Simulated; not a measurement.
**F_O in SrO (Fm-3m), charge 0**

Aim: the structure, spin and electronic states of F_O in SrO (Fm-3m) with charge 0. The model is a cell of 54 host atoms with 1 O taken out and 1 F put in.

Program: an electronic-structure code. Level of theory: plane-wave PAW DFT, r2SCAN; relaxation and single points of a defect supercell. Results are calculated unless marked as measured.

## (1) The structure

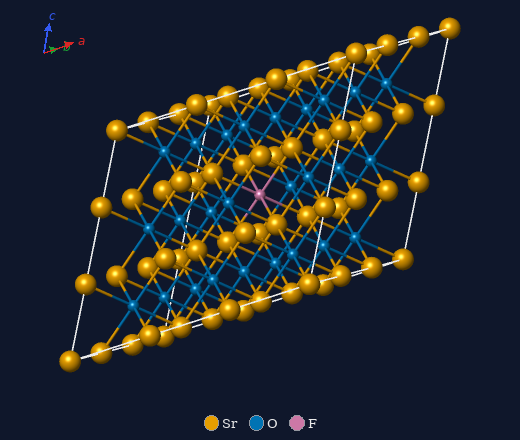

The starting structure, seen slightly off an axis (strontium orange, oxygen blue, fluorine pink). Bonds to atoms that aren't drawn are left out. Some periodic images of atoms are drawn too.

The cell holds 54 atoms: 27 Sr, 26 O and 1 F. Cell: a = 10.947 Å, b = 10.947 Å, c = 10.947 Å, α = 60.0°, β = 60.0°, γ = 60.0°. It derives from SrO (space group Fm-3m). Nearest the centre at fractional (0.667, 0.667, 0.333): F52 at 0.00 Å, Sr27 at 2.58 Å, Sr33 at 2.58 Å, Sr31 at 2.58 Å, Sr43 at 2.58 Å, Sr45 at 2.58 Å, Sr49 at 2.58 Å, O46 at 3.65 Å.

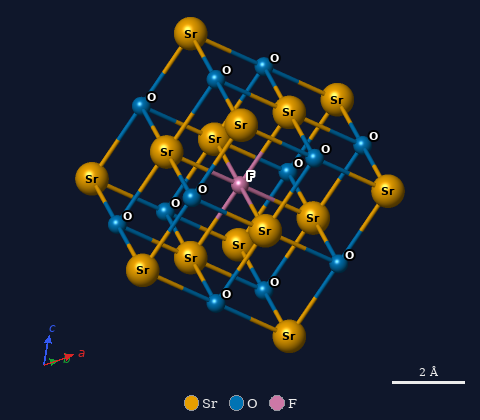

The atoms within 5 Å of the centre.

The host's dielectric constants go in as inputs: 3.86 for the electrons alone, 21.43 with the ions, computed on the host (DFPT, PBEsol, on the r2SCAN cell), and a cell off the functional's own equilibrium shifts the ionic part.

The cell's shortest repeat is 10.9 Å.

The run is spin-polarised, with the moment locked to 1 μB.

## (2) Relaxing the atoms, r2SCAN

Each atom starts 0.05 Å or so off its site in a random direction: a symmetric start keeps its symmetry, and would miss off-centre moves and Jahn–Teller distortions. Forces are taken at one point at (¼, ¼, ¼). The electron count is odd, so at least one spin is unpaired; this run locks the moment at 1 μB.

Input file q0_M1.relax/input.yaml:

```yaml
crystal:
  lattice:
    - [0.0, 7.74040792, 7.74040792]
    - [7.74040792, 0.0, 7.74040792]
    - [7.74040792, 7.74040792, 0.0]
  atoms:
    - { symbol: Sr, position: [0.16666667, 0.16666667, 0.16666667] }
    - { symbol: O, position: [0.0, 0.0, 0.0] }
    - { symbol: Sr, position: [0.16666667, 0.16666667, 0.5] }
    - { symbol: O, position: [0.0, 0.0, 0.33333333] }
    - { symbol: Sr, position: [0.16666667, 0.16666667, 0.83333333] }
    - { symbol: O, position: [0.0, 0.0, 0.66666667] }
    - { symbol: Sr, position: [0.16666667, 0.5, 0.16666667] }
    - { symbol: O, position: [0.0, 0.33333333, 0.0] }
    - { symbol: Sr, position: [0.16666667, 0.5, 0.5] }
    - { symbol: O, position: [0.0, 0.33333333, 0.33333333] }
    - { symbol: Sr, position: [0.16666667, 0.5, 0.83333333] }
    - { symbol: O, position: [0.0, 0.33333333, 0.66666667] }
    - { symbol: Sr, position: [0.16666667, 0.83333333, 0.16666667] }
    - { symbol: O, position: [0.0, 0.66666667, 0.0] }
    - { symbol: Sr, position: [0.16666667, 0.83333333, 0.5] }
    - { symbol: O, position: [0.0, 0.66666667, 0.33333333] }
    - { symbol: Sr, position: [0.16666667, 0.83333333, 0.83333333] }
    - { symbol: O, position: [0.0, 0.66666667, 0.66666667] }
    - { symbol: Sr, position: [0.5, 0.16666667, 0.16666667] }
    - { symbol: O, position: [0.33333333, 0.0, 0.0] }
    - { symbol: Sr, position: [0.5, 0.16666667, 0.5] }
    - { symbol: O, position: [0.33333333, 0.0, 0.33333333] }
    - { symbol: Sr, position: [0.5, 0.16666667, 0.83333333] }
    - { symbol: O, position: [0.33333333, 0.0, 0.66666667] }
    - { symbol: Sr, position: [0.5, 0.5, 0.16666667] }
    - { symbol: O, position: [0.33333333, 0.33333333, 0.0] }
    - { symbol: Sr, position: [0.5, 0.5, 0.5] }
    - { symbol: O, position: [0.33333333, 0.33333333, 0.33333333] }
    - { symbol: Sr, position: [0.5, 0.5, 0.83333333] }
    - { symbol: O, position: [0.33333333, 0.33333333, 0.66666667] }
    - { symbol: Sr, position: [0.5, 0.83333333, 0.16666667] }
    - { symbol: O, position: [0.33333333, 0.66666667, 0.0] }
    - { symbol: Sr, position: [0.5, 0.83333333, 0.5] }
    - { symbol: O, position: [0.33333333, 0.66666667, 0.33333333] }
    - { symbol: Sr, position: [0.5, 0.83333333, 0.83333333] }
    - { symbol: O, position: [0.33333333, 0.66666667, 0.66666667] }
    - { symbol: Sr, position: [0.83333333, 0.16666667, 0.16666667] }
    - { symbol: O, position: [0.66666667, 0.0, 0.0] }
    - { symbol: Sr, position: [0.83333333, 0.16666667, 0.5] }
    - { symbol: O, position: [0.66666667, 0.0, 0.33333333] }
    - { symbol: Sr, position: [0.83333333, 0.16666667, 0.83333333] }
    - { symbol: O, position: [0.66666667, 0.0, 0.66666667] }
    - { symbol: Sr, position: [0.83333333, 0.5, 0.16666667] }
    - { symbol: O, position: [0.66666667, 0.33333333, 0.0] }
    - { symbol: Sr, position: [0.83333333, 0.5, 0.5] }
    - { symbol: O, position: [0.66666667, 0.33333333, 0.33333333] }
    - { symbol: Sr, position: [0.83333333, 0.5, 0.83333333] }
    - { symbol: O, position: [0.66666667, 0.33333333, 0.66666667] }
    - { symbol: Sr, position: [0.83333333, 0.83333333, 0.16666667] }
    - { symbol: O, position: [0.66666667, 0.66666667, 0.0] }
    - { symbol: Sr, position: [0.83333333, 0.83333333, 0.5] }
    - { symbol: F, position: [0.66666667, 0.66666667, 0.33333333] }
    - { symbol: Sr, position: [0.83333333, 0.83333333, 0.83333333] }
    - { symbol: O, position: [0.66666667, 0.66666667, 0.66666667] }
  host:
    repeats: [3, 3, 3]
    atoms:
      - { symbol: Sr, position: [0.5, 0.5, 0.5] }
      - { symbol: O, position: [0.0, 0.0, 0.0] }
basis:
  ecutwfc: 500
  xc_grid: 2
hamiltonian:
  xc: r2scan
  pseudopotentials: { kind: paw, paw: { folder: soft_1 } }
kpoints:
  mp_grid: { grid: [1, 1, 1], shift: [0.25, 0.25, 0.25] }
magnetization:
  spin_polarized: true
  initial_magnetization: 1
  spin_locking: { lock_magnetization: hard }
scf:
  occupations: { method: fixed }
  max_iter: 60
output:
  forces: true
  charged_corrections:
    epsilon: 3.86
    static_epsilon: 21.43
    defect_position: [0.666667, 0.666667, 0.333333]
relax:
  f_tol: 0.02
  max_steps: 80
  random_displacement: { amplitude: 0.05, seed: 6929 }
checkpoint:
  write: "../q0_M1.relax.run"
  compress: false
  write_wavefunctions: true
  write_every: 100000
```

Command:

```console
dft run input.yaml --threads 4 --pin off --max-ram 15073MiB --backend cpu --events-out ev --progress --plain --runs-dir out
```

Numbers of over 12 decimals in the logs are rounded to 6 here.

Output:

```text
[... repeated set-up lines and file paths are left out, and long positions are rounded to six places ...]
Warning: This run holds its total moment fixed (magnetization.spin_locking.lock_magnetization: hard) and mixes its density by anderson or broyden (scf.mixing.algorithm, typed or taken by auto). [...]
Engine: dft, aarch64-unknown-linux-gnu
Pseudopotentials: kind: paw
Pseudopotential: Sr, paw, valence charge 10, recommended cutoff 500 eV (meta_gga), soft_1/Sr.paw
Pseudopotential: O, paw, valence charge 6, recommended cutoff 500 eV (meta_gga), soft_1/O.paw
Pseudopotential: F, paw, valence charge 7, recommended cutoff 500 eV (meta_gga), soft_1/F.paw
Functional definition: r2SCAN
  parameter k0 = 0.174
  parameter k1 = 0.065
  parameter a1 = 4.9479
  exchange = r2scan_x(k0 = k0, k1 = k1, a1 = a1)
  correlation = r2scan_c
Crystal: 54 atoms, lattice volume = 927.516 Å³
Basis set: ecut = 500 eV, 23505 PW (Γ), exchange–correlation on 160×160×160 points (8 copies of the dense FFT grid, shifted against one another)
Bands: 271, of which v1, the nominal top of the filled ones, is band 217 counted from 1 (216 counted from 0)
Symmetry: 1 space group operations
k-points: 1
Non-local potential: Sr, projectors of the file, l = 0: 3, l = 1: 2, l = 2: 2
Non-local potential: O, projectors of the file, l = 0: 2, l = 1: 2, l = 2: 1
Non-local potential: F, projectors of the file, l = 0: 2, l = 1: 2, l = 2: 1
PAW form: soft (Blöchl's): semilocal exchange-correlation on the pseudo side does not see the compensation charge
PAW frozen core: Sr, regenerated for the run's functional (the file was generated under x = pbe(κ = 0.804, μ = 0.219515), c = pbe(β = 0.066725))
PAW frozen core: O, regenerated for the run's functional (the file was generated under x = pbe(κ = 0.804, μ = 0.219515), c = pbe(β = 0.066725))
PAW frozen core: F, regenerated for the run's functional (the file was generated under x = pbe(κ = 0.804, μ = 0.219515), c = pbe(β = 0.066725))
PAW one-centre angular grid: Sr, 302 points (default); XC on 160 Gauss nodes
PAW one-centre angular grid: O, 302 points (default); XC on 160 Gauss nodes
PAW one-centre angular grid: F, 302 points (default); XC on 160 Gauss nodes
Initial density: superposition of atomic densities (chi_scale 0.1, normalization cell, long waves kept (reshape's long-wave potential 0.24 eV rms))
Starting moments: Σ|m| = 1 μB on 54 of 54 sites
Initial wavefunctions: pseudopotential atomic-orbital guess
Functional: x = r2scan, c = r2scan; τ floored in thin density (d = 2e-4 eV/Å³)
SCF iter   1: F=—  HF=-111683.525235 eV  |F-HF|=—  |Δ(HF+E_count)|=         —  Δρ=5.72e-2 (↑5.61e-2 ↓5.72e-2)  dr2=1.29e2  dr2_τ=9.66e-1  dr2_m=2.17e-2  M=1.000 μB ∫|m|=1.019 μB  β_m=1.20  ethr=3.10e-3  ⟨swp⟩=8.0  Hψ=1958  notcnv=0  defer=108
preconditioner: auto → Resta (q_TF=auto, 2.403 Å⁻¹)  ε∞=3.2  [insulator: Δε(μ)=0.095 eV  Ē_g=16.092 eV  n_scr=228 (ndim 8)  ℏωp=23.7 eV  f_vac=0.000  ε∞_Penn≈3.2]
spin=Collinear: Resta preconditioning applied to the charge; magnetization (m = ρ↑ − ρ↓) channel mixes plain (no charge-response kernel on spin).
SCF iter   2: F=—  HF=-111669.286059 eV  |F-HF|=—  |Δ(HF+E_count)|=    1.42e1  Δρ=1.80e-2 (↑1.74e-2 ↓1.80e-2)  dr2=1.26e1  dr2_τ=4.09e-1  dr2_m=2.35e-2  M=1.000 μB ∫|m|=1.070 μB  β_m=1.20  ethr=3.10e-3  ⟨swp⟩=9.0  Hψ=1352  notcnv=0  defer=104  κ⁻¹=1.0e0(r=1)
SCF iter   3: F=—  HF=-111669.025670 eV  |F-HF|=—  |Δ(HF+E_count)|=   2.60e-1  Δρ=1.18e-2 (↑1.18e-2 ↓1.17e-2)  dr2=6.53e0  dr2_τ=4.78e-2  dr2_m=1.48e-3  M=1.000 μB ∫|m|=1.109 μB  β_m=1.20  ethr=2.90e-3  ⟨swp⟩=3.0  Hψ=969  notcnv=0  defer=104  κ⁻¹=1.6e-2(r=2)
SCF iter   4: F=—  HF=-111669.905693 eV  |F-HF|=—  |Δ(HF+E_count)|=   8.80e-1  Δρ=5.18e-3 (↑5.18e-3 ↓5.08e-3)  dr2=1.36e0  dr2_τ=1.06e-2  dr2_m=2.41e-3  M=1.000 μB ∫|m|=1.159 μB  β_m=1.20  ethr=1.51e-3  ⟨swp⟩=5.0  Hψ=996  notcnv=0  defer=107  κ⁻¹=3.8e-3(r=3)
SCF iter   5: F=—  HF=-111670.076426 eV  |F-HF|=—  |Δ(HF+E_count)|=   1.71e-1  Δρ=2.40e-3 (↑2.29e-3 ↓2.40e-3)  dr2=1.84e-1  dr2_τ=2.50e-3  dr2_m=1.23e-3  M=1.000 μB ∫|m|=1.158 μB  β_m=1.20  ethr=3.15e-4  ⟨swp⟩=6.0  Hψ=894  notcnv=0  defer=107  κ⁻¹=9.8e-4(r=4)
SCF iter   6: F=—  HF=-111670.102546 eV  |F-HF|=—  |Δ(HF+E_count)|=   2.61e-2  Δρ=1.43e-3 (↑1.43e-3 ↓1.43e-3)  dr2=6.13e-2  dr2_τ=9.66e-4  dr2_m=2.63e-4  M=1.000 μB ∫|m|=1.156 μB  β_m=1.20  ethr=4.25e-5  ⟨swp⟩=5.0  Hψ=869  notcnv=0  defer=105  κ⁻¹=1.8e-4(r=5)
SCF iter   7: F=—  HF=-111670.118121 eV  |F-HF|=—  |Δ(HF+E_count)|=   1.56e-2  Δρ=4.95e-4 (↑4.95e-4 ↓4.52e-4)  dr2=5.82e-3  dr2_τ=1.22e-4  dr2_m=2.03e-4  M=1.000 μB ∫|m|=1.162 μB  β_m=1.20  ethr=1.42e-5  ⟨swp⟩=6.5  Hψ=845  notcnv=0  defer=105  κ⁻¹=5.1e-5(r=6)
SCF iter   8: F=—  HF=-111670.122411 eV  |F-HF|=—  |Δ(HF+E_count)|=   4.29e-3  Δρ=2.42e-4 (↑2.28e-4 ↓2.42e-4)  dr2=1.55e-3  dr2_τ=2.86e-5  dr2_m=1.11e-5  M=1.000 μB ∫|m|=1.159 μB  β_m=1.20  ethr=1.34e-6  ⟨swp⟩=3.0  Hψ=819  notcnv=0  defer=105  κ⁻¹=5.8e-6(r=7)
SCF iter   9: F=—  HF=-111670.123054 eV  |F-HF|=—  |Δ(HF+E_count)|=   6.42e-4  Δρ=9.40e-5 (↑9.40e-5 ↓9.33e-5)  dr2=2.08e-4  dr2_τ=5.15e-6  dr2_m=2.27e-6  M=1.000 μB ∫|m|=1.154 μB  β_m=1.20  ethr=3.58e-7  ⟨swp⟩=3.0  Hψ=883  notcnv=0  defer=105  κ⁻¹=7.8e-7(r=8)
SCF iter  10: F=—  HF=-111670.123143 eV  |F-HF|=—  |Δ(HF+E_count)|=   8.93e-5  Δρ=5.32e-5 (↑5.10e-5 ↓5.32e-5)  dr2=7.73e-5  dr2_τ=1.35e-6  dr2_m=3.96e-7  M=1.000 μB ∫|m|=1.155 μB  β_m=1.20  ethr=4.82e-8  ⟨swp⟩=3.0  Hψ=749  notcnv=0  defer=105  κ⁻¹=5.8e-6(r=8)
SCF iter  11: F=—  HF=-111670.123173 eV  |F-HF|=—  |Δ(HF+E_count)|=   3.04e-5  Δρ=2.34e-5 (↑2.13e-5 ↓2.34e-5)  dr2=1.38e-5  dr2_τ=2.55e-7  dr2_m=3.39e-7  M=1.000 μB ∫|m|=1.155 μB  β_m=1.20  ethr=1.79e-8  ⟨swp⟩=3.0  Hψ=805  notcnv=0  defer=105  κ⁻¹=2.4e-6(r=8)
SCF iter  12: F=—  HF=-111670.123180 eV  |F-HF|=—  |Δ(HF+E_count)|=   7.18e-6  Δρ=1.14e-5 (↑1.14e-5 ↓1.04e-5)  dr2=3.98e-6  dr2_τ=5.75e-8  dr2_m=1.25e-7  M=1.000 μB ∫|m|=1.154 μB  β_m=1.20  ethr=2.31e-9  ⟨swp⟩=7.5  Hψ=2013  notcnv=0  κ⁻¹=3.6e-6(r=8)
SCF iter  13: F=-111670.123181 eV  HF=-111670.123181 eV  |F-HF|=4.15e-8  |Δ(HF+E_count)|=   4.67e-7  Δρ=8.91e-6 (↑8.91e-6 ↓7.93e-6)  dr2=2.35e-6  dr2_τ=3.41e-8  dr2_m=2.98e-8  M=1.000 μB ∫|m|=1.154 μB  ethr=9.20e-10  ⟨swp⟩=5.5  Hψ=1355  notcnv=0
SCF 1 converged in 13 iterations: F = -111670.123181 eV  dr2 = 2.35e-6
  greatest PAW one-centre occupation: 0.989 electrons in one spin orbital (limit 2), on the Sr atom at site 24 (counted from 0), in its partial waves of l = 0
[...]
SCF iter   2: F=—  HF=-111670.752524 eV  |F-HF|=—  |Δ(HF+E_count)|=   1.38e-3  Δρ=1.67e-4 (↑1.67e-4 ↓1.10e-4)  dr2=1.18e-3  dr2_τ=5.12e-6  dr2_m=1.29e-5  M=1.000 μB ∫|m|=1.160 μB  β_m=1.20  ethr=3.51e-7  ⟨swp⟩=2.0  Hψ=958  notcnv=0  defer=105  κ⁻¹=1.0e0(r=1)
SCF iter   3: F=—  HF=-111670.752535 eV  |F-HF|=—  |Δ(HF+E_count)|=   1.02e-5  Δρ=1.29e-4 (↑1.29e-4 ↓1.03e-4)  dr2=8.89e-4  dr2_τ=2.17e-6  dr2_m=2.26e-6  M=1.000 μB ∫|m|=1.160 μB  β_m=1.20  ethr=2.72e-7  ⟨swp⟩=1.5  Hψ=450  notcnv=0  defer=102  κ⁻¹=2.4e-2(r=2)
SCF iter   4: F=—  HF=-111670.752406 eV  |F-HF|=—  |Δ(HF+E_count)|=   1.28e-4  Δρ=7.08e-5 (↑4.18e-5 ↓7.08e-5)  dr2=1.51e-4  dr2_τ=1.27e-6  dr2_m=3.23e-6  M=1.000 μB ∫|m|=1.160 μB  β_m=1.20  ethr=2.05e-7  ⟨swp⟩=2.5  Hψ=817  notcnv=0  defer=103  κ⁻¹=7.0e-3(r=3)
SCF iter   5: F=—  HF=-111670.752438 eV  |F-HF|=—  |Δ(HF+E_count)|=   3.15e-5  Δρ=2.32e-5 (↑2.32e-5 ↓1.99e-5)  dr2=2.10e-5  dr2_τ=1.60e-7  dr2_m=2.75e-7  M=1.000 μB ∫|m|=1.160 μB  β_m=1.20  ethr=3.48e-8  ⟨swp⟩=2.0  Hψ=828  notcnv=0  defer=99  κ⁻¹=1.1e-3(r=4)
SCF iter   6: F=—  HF=-111670.754212 eV  |F-HF|=—  |Δ(HF+E_count)|=   1.77e-3  Δρ=1.06e-5 (↑8.61e-6 ↓1.06e-5)  dr2=3.03e-6  dr2_τ=2.75e-8  dr2_m=1.10e-7  M=1.000 μB ∫|m|=1.160 μB  β_m=1.20  ethr=4.86e-9  ⟨swp⟩=3.0  Hψ=941  notcnv=0  defer=93  κ⁻¹=6.1e-4(r=5)
SCF iter   7: F=—  HF=-111670.754212 eV  |F-HF|=—  |Δ(HF+E_count)|=   1.35e-7  Δρ=5.61e-6 (↑5.61e-6 ↓5.34e-6)  dr2=9.03e-7  dr2_τ=7.18e-9  dr2_m=5.33e-8  M=1.000 μB ∫|m|=1.160 μB  β_m=1.20  ethr=7.00e-10  ⟨swp⟩=2.0  Hψ=684  notcnv=0  defer=93  κ⁻¹=2.1e-4(r=6)
SCF iter   8: F=—  HF=-111670.754213 eV  |F-HF|=—  |Δ(HF+E_count)|=   5.80e-7  Δρ=2.41e-6 (↑2.34e-6 ↓2.41e-6)  dr2=1.62e-7  dr2_τ=2.96e-9  dr2_m=7.81e-9  M=1.000 μB ∫|m|=1.160 μB  β_m=1.20  ethr=2.08e-10  ⟨swp⟩=2.5  Hψ=883  notcnv=0  defer=93  κ⁻¹=6.4e-5(r=7)
SCF iter   9: F=—  HF=-111670.754213 eV  |F-HF|=—  |Δ(HF+E_count)|=   2.66e-8  Δρ=1.74e-6 (↑1.74e-6 ↓1.50e-6)  dr2=5.40e-8  dr2_τ=1.18e-9  dr2_m=1.77e-9  M=1.000 μB ∫|m|=1.160 μB  β_m=1.20  ethr=2.31e-11  ⟨swp⟩=4.5  Hψ=1740  notcnv=0  κ⁻¹=7.5e-6(r=8)
SCF iter  10: F=-111670.754213 eV  HF=-111670.754213 eV  |F-HF|=6.13e-9  |Δ(HF+E_count)|=   1.75e-8  Δρ=1.04e-6 (↑1.04e-6 ↓9.89e-7)  dr2=2.39e-8  dr2_τ=4.31e-10  dr2_m=3.41e-10  M=1.000 μB ∫|m|=1.160 μB  ethr=1.25e-11  ⟨swp⟩=3.5  Hψ=1379  notcnv=0
SCF 9 converged in 10 iterations: F = -111670.754213 eV  dr2 = 2.39e-8
relax step   9: F+E_penalty+E_count = -111670.75421262 eV  Δ(F+E_penalty+E_count) = -1.673e-4 eV  max|allowed force component| = 1.318e-2 eV/Å  Δτ_max = 0.0036 Å  (10 SCF iters, accepted)
NSCF: frozen V_eff on 1 k-points
the band table was solved once a step of the walk had ended and its energy, with any forces and stress, was formed, with the checks that follow a solve (2832 applications of the Hamiltonian). They found nothing against the state; [...]
iter 1 solved again at ethr=5.52e-12 eV; its pass at ethr=3.10e-3 eV (dr2=2.39e-8 eV) is discarded
SCF iter   1: F=—  HF=-111670.754213 eV  |F-HF|=—  |Δ(HF+E_count)|=         —  Δρ=1.04e-6 (↑1.04e-6 ↓9.86e-7)  dr2=2.37e-8  dr2_τ=4.29e-10  dr2_m=3.42e-10  M=1.000 μB ∫|m|=1.160 μB  β_m=1.20  ethr=5.52e-12  ⟨swp⟩=2.5  Hψ=1787  notcnv=0
SCF iter   2: F=-111670.754213 eV  HF=-111670.754213 eV  |F-HF|=4.35e-9  |Δ(HF+E_count)|=   4.55e-9  Δρ=8.22e-7 (↑8.22e-7 ↓7.35e-7)  dr2=1.80e-8  dr2_τ=2.35e-10  dr2_m=1.23e-10  M=1.000 μB ∫|m|=1.160 μB  ethr=5.48e-12  ⟨swp⟩=2.5  Hψ=984  notcnv=0
SCF 10 converged in 2 iterations: F = -111670.754213 eV  dr2 = 1.80e-8
NSCF: frozen V_eff on 1 k-points
the band table was solved once a step of the walk had ended and its energy, with any forces and stress, was formed, with the checks that follow a solve (1938 applications of the Hamiltonian). They found nothing against the state; [...]
SCF converged after 2 iterations
Stability not checked: this state was not tested for a lower state beside it, because the mixer in use, unlike msr1, does not test its closes by its own steps (another_mixer; see scf.mixing.algorithm and scf.lower_state_search)
Magnetization: 1.0000 μB (217.0000 up, 216.0000 down)
Absolute magnetization: 1.1526 μB (∫|ρ↑−ρ↓|, with the PAW one-centre terms)
Spin contamination: 0.0004 ħ² per cell (⟨S²⟩ above its minimum at these occupations)
Per-site moments (μB) at R_I (Å): [(0.010122, 1.061755), (-0.00138323, 1.024389), (0.010035, 1.062666), [... 51 left out ...]
Free energy (F): -111670.754213 eV
Harris-Foulkes:  -111670.754213 eV  (|F-HF|=4.35e-9)
Internal energy: -111670.754213 eV  (E = F + TS)
E sigma→0 (E₀):  -111670.754213 eV
Fermi energy:    11.731815 (↑ 11.731815, ↓ 7.468349) eV
--- Per-component energies (eV) ---
  E_band       = -1942.197975
  E_kinetic    = 10984.598345
  E_local      = -24195.764840  (includes V_loc(G=0)·N_el)
  E_nonlocal   = 7706.148259
  E_hartree    = 6499.914157
  E_xc         = -6433.670063
  E_vxc        = -7456.734984  (∫ρ·V_xc dr)
  E_paw        = -77702.732061  (= ΣΔE_a)
  E_vpaw       = -2408.711974  (= ΣTr[D̂ρ^β])
  E_aug_tail   = 0.007581  (compensation charges beyond the density's cutoff)
  E_vtau       = 428.431381  (kinetic-family band-sum trace: ∫τ·v_τ [+ j·A + Jᵃ·Aᵃ] dr)
  E_ewald      = -28524.450752
  E_core_change = -4.804838  (= ΣΔE_core)
  E_smearing   = -0.000000  (= −TS)
  E_closure    = -0.000000  (closes the sum)
  Σ components = -111670.754213   (vs F -111670.754213, Δ=0.00e0)
--- Forces (eV/Å), atoms counted from 1 ---
  atom   1  Sr     0.00189119     0.00197820     0.00167180
  atom   2  O      0.00380731    -0.00039254     0.00030980
  [... 24 atoms left out ...]
  atom  27  Sr     0.00180539    -0.00153765    -0.00543695
  [... 3 atoms left out ...]
  atom  31  Sr     0.00615176    -0.00442647     0.00711066
  [... 1 atom left out ...]
  atom  33  Sr    -0.00826974    -0.00268931     0.00038956
  [... 2 atoms left out ...]
  atom  36  O     -0.00348439    -0.00038970     0.01132222
  [... 6 atoms left out ...]
  atom  43  Sr     0.00918739     0.00915050    -0.00587788
  [... 1 atom left out ...]
  atom  45  Sr    -0.00878123     0.01126520    -0.00026317
  [... 2 atoms left out ...]
  atom  48  O      0.00451033     0.00582278    -0.00479641
  atom  49  Sr     0.00731019    -0.00733720     0.00687386
  [... 2 atoms left out ...]
  atom  52  F      0.00257444    -0.00372789     0.00062966
  [... 1 atom left out ...]
  atom  54  O      0.00728034     0.00122057    -0.00251731
  max |Σ_I F_I| component: 5.22e-3 eV/Å
--- Band table (eV) ---
  k-point 0 ↑: bands = ["-25.9487", "-25.9190", "-25.9042", "-25.8970", [... 263 left out ...] "15.5143", "15.5230", "15.5292", "15.8463"]
  k-point 0 ↓: bands = ["-25.9373", "-25.9075", "-25.8930", "-25.8858", [... 263 left out ...] "15.5415", "15.5562", "15.5576", "15.8875"]
--- Relaxed structure (9 steps of the walk, 8 accepted, 0 SCFs on fresh bases) ---
  F+E_penalty+E_count = -111670.75421262 eV   max|allowed force component| = 1.318e-2 eV/Å
  atoms:
    - { symbol: Sr, position: [0.166911, 0.165849, 0.167253] }
    - { symbol: O, position: [-0.000729, -0.000216, -4.62261185861735e-5] }
    [... 24 atoms left out ...]
    - { symbol: Sr, position: [0.494343, 0.493547, 0.505904] }
    [... 3 atoms left out ...]
    - { symbol: Sr, position: [0.493669, 0.838894, 0.161202] }
    [... 1 atom left out ...]
    - { symbol: Sr, position: [0.493423, 0.839722, 0.505731] }
    [... 2 atoms left out ...]
    - { symbol: O, position: [0.335918, 0.666193, 0.664062] }
    [... 6 atoms left out ...]
    - { symbol: Sr, position: [0.839832, 0.494134, 0.159628] }
    [... 1 atom left out ...]
    - { symbol: Sr, position: [0.838659, 0.494016, 0.505925] }
    [... 2 atoms left out ...]
    - { symbol: O, position: [0.666719, 0.336140, 0.663294] }
    - { symbol: Sr, position: [0.839866, 0.838361, 0.160368] }
    [... 2 atoms left out ...]
    - { symbol: F, position: [0.666682, 0.666258, 0.333293] }
    [... 1 atom left out ...]
    - { symbol: O, position: [0.666545, 0.667039, 0.663089] }
```

The job ended after 6.8 min (4 threads of Arm Neoverse V2, shared host; peak memory 3.8 GiB).

[end of part 1 of 2]

[Logs are printed without paths, hosts, clocks, repeated set-up lines and the standing remarks that a program may print on its own settings, such as how far it seeks lower states.]

[Hosts, paths, dates, database ids (printed as entryN), source tags and the programs' standing remarks are cut or masked in the printed files.]

[A defect's name tells the site on which it was built; relaxed atoms can leave that site.]

[For some hosts the program warned that the k-mesh of the response run may be too coarse for force constants and the static dielectric constant; such warnings are not shown here.]
